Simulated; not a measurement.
# The band structure of HgTe

Coloradoite (HgTe) (space group F4̄3m, No. 216), with a = 6.429 Å. The bands below were taken from an LDA calculation with spin–orbit coupling by the program (a plane-wave cutoff of 420 eV and 12 × 12 × 12 k-points). Zero is the Fermi level.

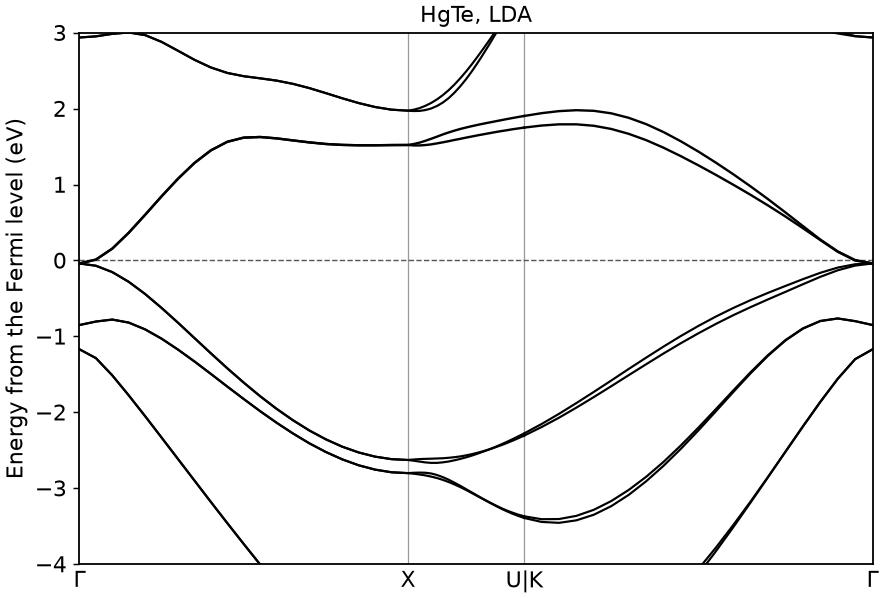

Two bands cross the Fermi level on these lines, so there is no gap. The lowest of them runs from −0.04 eV at Γ to 1.79 eV between K and Γ (about 10 % of the way from K). Another, higher up, runs from −0.04 eV at Γ to 1.98 eV between K and Γ (about 15 % of the way from K).

Measured cost: 22 s on 4 threads of Arm Neoverse V2, shared host (SCF and bands, LDA, spin-orbit, HgTe, 2 atoms, k-mesh 12×12×12, cutoff 420 eV).
